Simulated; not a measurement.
# Quasi-harmonic thermodynamics of AlP (F-43m), part 4 of 4

Aim: the lattice, expansion, heat capacity and bulk modulus of AlP as it warms.

What experiment has found for this phase:
- heat capacity C_P per formula unit 42 J/mol/K and bulk modulus 86 GPa near room temperature (given in “High-Throughput Prediction of Finite-Temperature Properties using the Quasi-Harmonic Approximation”, 2016, arXiv:1603.06924)

DFT LDA, scalar-relativistic, plane waves, PAW (the session's first sound run).

So far, isothermal bulk modulus at 298 K (GPa): step 5 (the quasi-harmonic study, functional LDA, q-mesh 2×2×2) 86.6; step 6 (the quasi-harmonic study, q-mesh 4×4×4, LDA) 86.9; step 8 (the quasi-harmonic study, q-mesh 4×4×4 (run 2), PBE) 79.7. Also principal linear expansion coefficients at 298 K (× 1e-6/K): step 5 2.02; step 6 2.99.

The database entry behind the starting cell differs from later determinations by our own check (0.1 to 0.3 % short, probably kX units), so it need not match the best structure at ambient conditions.

**9. The series together**

Times are for 4 threads of Arm Neoverse V2, shared host. The series side by side:

```csv
no.,functional,cutoff (eV),k-mesh,q-mesh,method,pressure (GPa),volume expansion coefficient at 298 K (1e-6/K),C_P at 298 K (J/mol-atom/K),isothermal bulk modulus at 298 K (GPa),time,memory (GiB)
1,lda,487.2,8×8×8,2×2×2,dfpt,0,6.045,20.51,86.59,40 s,0.53
2,lda,487.2,8×8×8,4×4×4,dfpt,0,8.983,20.57,86.86,2.7 min,0.80
3,pbe,487.2,8×8×8,4×4×4,dfpt,0,11.38,20.78,79.70,2.7 min,0.83
```

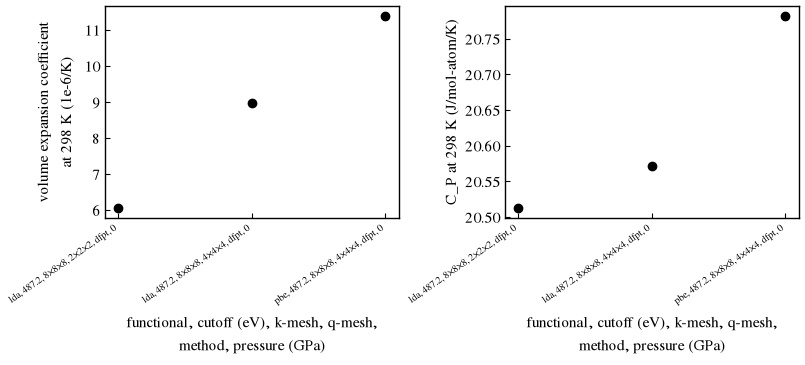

The series as plots.

The runs together, line volume. Table of expansion coefficient, volume by temperature; values in 1e-6/K:

```
temperature (K)  lda, 487.2, 8×8×8, 2×2×2, dfpt, 0  lda, 487.2, 8×8×8, 4×4×4, dfpt, 0  pbe, 487.2, 8×8×8, 4×4×4, dfpt, 0
              0                                  0                                  0                                  0
             50                              -3.45                               -1.9                              -1.33
            100                              -4.31                              -1.91                              -0.45
            150                               -1.1                               1.61                               3.62
            200                                2.1                               4.95                               7.19
            250                               4.45                               7.36                               9.71
            298                               6.05                               8.98                               11.4
            300                                6.1                               9.04                               11.4
            350                               7.27                               10.2                               12.7
            400                               8.14                               11.1                               13.6
            450                                8.8                               11.8                               14.2
            500                               9.32                               12.3                               14.8
            550                               9.75                               12.8                               15.3
            600                               10.1                               13.1                               15.6
            650                               10.4                               13.4                               16.0
            700                               10.7                               13.7                               16.3
            750                               10.9                                 14                               16.6
            800                               11.2                               14.2                               16.8
```

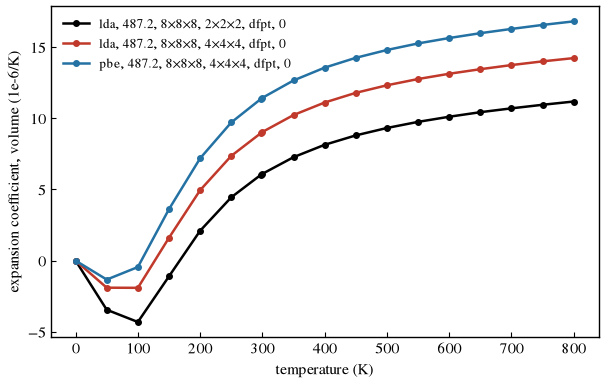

Expansion coefficient, volume against temperature.

The runs together, line C_P. Table of heat capacity, C_P by temperature; values in J/mol-atom/K:

```
temperature (K)  lda, 487.2, 8×8×8, 2×2×2, dfpt, 0  lda, 487.2, 8×8×8, 4×4×4, dfpt, 0  pbe, 487.2, 8×8×8, 4×4×4, dfpt, 0
              0                                  0                                  0                                  0
             50                               3.26                               2.93                               2.83
            100                               8.53                               8.46                               8.58
            150                               13.3                               13.3                               13.6
            200                               16.7                               16.8                               17.1
            250                               19.0                               19.1                               19.3
            298                               20.5                               20.6                               20.8
            300                               20.6                               20.6                               20.8
            350                               21.6                               21.6                               21.8
            400                               22.3                               22.4                               22.5
            450                               22.8                               22.9                               23.0
            500                               23.2                               23.3                               23.4
            550                               23.5                               23.6                               23.7
            600                               23.8                               23.8                               23.9
            650                               23.9                               24.0                               24.1
            700                               24.1                               24.2                               24.3
            750                               24.2                               24.3                               24.4
            800                               24.3                               24.4                               24.5
```

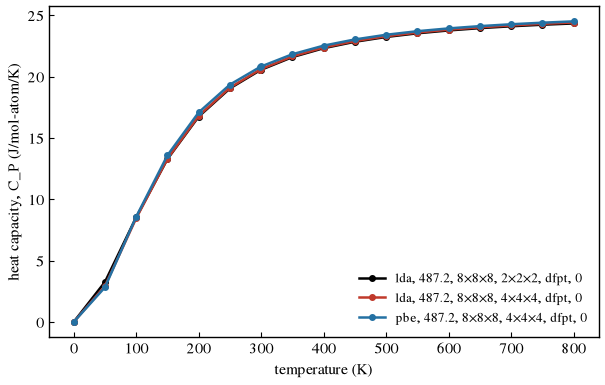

Heat capacity, C_P against temperature.

**10. Summary of results**

```json
{
 "settings of these figures": "PBE, 487.2 eV, k 8×8×8, q 4×4×4",
 "volume expansion coefficient at 298 K": "11.38 1e-6/K",
 "C_P at 298 K": "20.78 J/mol-atom/K",
 "entropy at 298 K": "21.29 J/mol-atom/K",
 "isothermal bulk modulus at 298 K": "79.70 GPa",
 "Grüneisen parameter at 298 K": "0.5536",
 "volume at 298 K": "21.02 Å³/atom",
 "principal linear expansion coefficients at 298 K": "3.795, 3.795, 3.795 1e-6/K"
}
```

What this shows: Near room temperature AlP expands by 11.4 × 10⁻⁶/K in volume by PBE, with C_P = 20.8 J/(mol K) per mole of atoms and B_T = 79.7 GPa. At low temperature the volume shrinks on warming, because modes with negative Grüneisen parameters outweigh the rest; the coefficient turns positive near 110 K. C_P at room temperature is 83 % of the classical 3R an atom, so the stiffest modes are still partly frozen out. A measured bulk modulus near room temperature is 86 GPa (arXiv:1603.06924); the calculated 79.7 GPa differs by -7 %. The table does not say whether its value is isothermal or adiabatic. A measured heat capacity per formula unit near room temperature is 42 J/mol/K (arXiv:1603.06924); the calculated 41.6 J/mol/K differs by -1 %. The levels of theory differ by up to 2.4 × 10⁻⁶/K in the volume expansion at 298 K. The interpolation has no quadrupole term, so branches near the zone centre are less sure, since this crystal has sites that are not centres of inversion.

[Logs are printed without paths, hosts, clocks, repeated set-up lines and the standing remarks that a program may print on its own settings, such as how far it seeks lower states.]

[Hosts, paths, dates, database ids (printed as entryN), source tags and the programs' standing remarks are cut or masked in the printed files.]

[A step with changed settings may run another functional than the one named; its input shows which.]
